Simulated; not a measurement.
# Phonons of SiC with LDA and PBE

Moissanite 3C (SiC) in the cubic space group F4̄3m. Each set was computed at the lattice constants that its functional gives at zero pressure. Both runs share their settings: phonons by linear response on a 4 × 4 × 4 mesh of wavevectors (a plane-wave cutoff of 420 eV and 12 × 12 × 12 k-points).

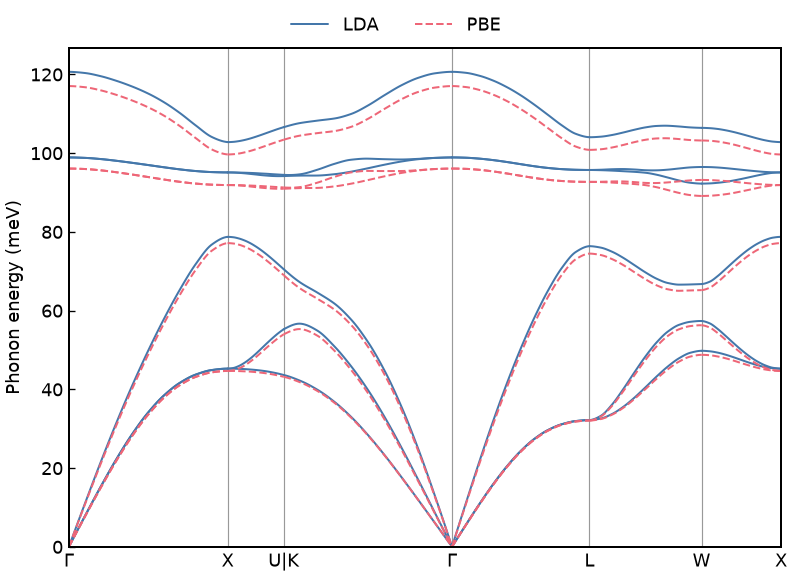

| functional | lattice constants | highest frequency on the path |
| --- | --- | --- |
| LDA | a = 4.329 Å | 120.6 meV |
| PBE | a = 4.380 Å | 117.0 meV |

LDA has the smaller cell and the higher top frequency, PBE the larger cell and the lower: 3.6 % more volume goes with a top frequency 3.0 % lower. At X the lowest branch lies at 45.2 meV (LDA) and 44.7 meV (PBE).

Run times and hardware (DFPT phonons, SiC, 2 atoms, k-mesh 12×12×12, cutoff 420 eV, q-mesh 4×4×4), on shared hosts:

| level | hardware | wall time |
| --- | --- | --- |
| LDA | 4 threads of Arm Neoverse V2 | 48 s |
| PBE | 2 threads of Arm Neoverse V2 | 92 s |
